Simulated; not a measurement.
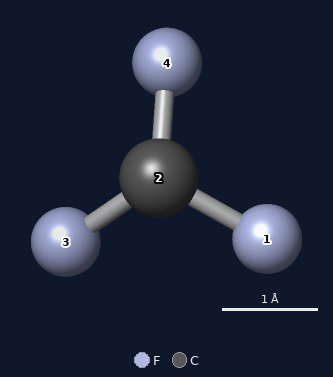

**Figure 1.** The structure (ball-and-stick view, seen at a tilt; atoms are numbered from 1 in the order of the input). Bond lengths as drawn: C–F 1.31 Å.

## CF$_{3}$: single-point calculation

System: CF$_{3}$, multiplicity 2, SMILES F[C](F)F.
Method: UKS PBE0-D4/def2-TZVPP.

The geometry is a minimum found at another level. The geometry comes from this level: PBE0-D4/def2-TZVP.

### The input
```yaml
crystal:
  periodic: [false, false, false]
  atoms:
    - {symbol: F, position_ang: [-1.227470, 0.024866, 0.265356]}
    - {symbol: C, position_ang: [-0.039524, -0.059504, -0.286748]}
    - {symbol: F, position_ang: [0.658928, -1.044921, 0.227320]}
    - {symbol: F, position_ang: [0.608066, 1.079549, -0.205929]}
basis:
  gaussian: {orbitals: def2-TZVPP}
magnetization: {spin_polarized: true, initial_magnetization: 1}
hamiltonian: {xc: pbe0, dispersion: d4}
output: {orbitals: {seedname: orbitals}}
```

Run on 2 threads of Arm Neoverse V1, 23 GiB of memory available, shared host.

Command:
```bash
dft run in.yaml --threads 2 --pin off --events-out ev --progress --plain --max-ram 4352MiB
```

### The program's output
```
Functional definition: PBE0
  name "PBE0"
  cite "Adamo & Barone, J. Chem. Phys. 110, 6158 (1999) doi:10.1063/1.478522"
  cite "Perdew, Burke & Ernzerhof, Phys. Rev. Lett. 77, 3865 (1996) doi:10.1103/PhysRevLett.77.3865"
  parent pbe
  parameter a = 0.25
  parameter kappa = 0.804
  parameter beta = 0.06672455060314922
  exchange = (1 - a)*pbe_x(kappa = kappa, mu = beta*pi^2/3) + a*exact_x
  correlation = pbe_c(beta = beta)
648 factors; their error is unknown
mean field evaluation 1: about -9179.4125 eV, gradient 2.4e1 eV
mean field evaluation 2: about -9178.2721 eV, gradient 3.2e1 eV
mean field evaluation 4: about -9180.8895 eV, gradient 5.9e-1 eV
mean field evaluation 8: about -9180.9285 eV, gradient 2.2e-1 eV
mean field evaluation 16: about -9180.9286 eV, gradient 3.8e-5 eV
mean field -9180.92860564 eV, -337.3929032002 hartree, gradient 3.8e-5 eV, S^2 0.751867; 0 other end points of the search recorded, 0 dependent functions left out
reference -9180.92862015 eV, -337.3929037337 hartree; 17, 16 occupied and 107, 108 virtual orbitals, 648 factors
Total energy: -9180.95906729 eV, -337.3940226452 hartree
```

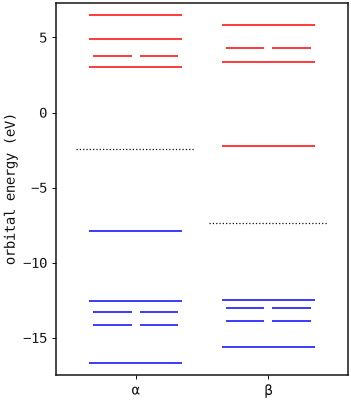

**Figure 2.** Orbital energies near the frontier for α and β spins; the dotted line parts filled from empty levels, and levels within 0.02 eV of each other stand side by side. α: highest filled −7.90 eV, lowest empty 3.05 eV, 10.95 eV apart; β: highest filled −12.47 eV, lowest empty −2.25 eV, 10.22 eV apart.

### Results in brief

```tsv
quantity	value
outcome	converged
total energy	−9180.9591 eV
mean-field energy	−9180.9286 eV
dispersion energy	−0.0304 eV
⟨S²⟩	0.752
SCF solution under orbital rotations	stable
HOMO (either spin)	−7.90 eV
LUMO (either spin)	−2.25 eV
wall time	1.8 s (CPU time 3.4 s)
peak memory	0.2 GiB
```
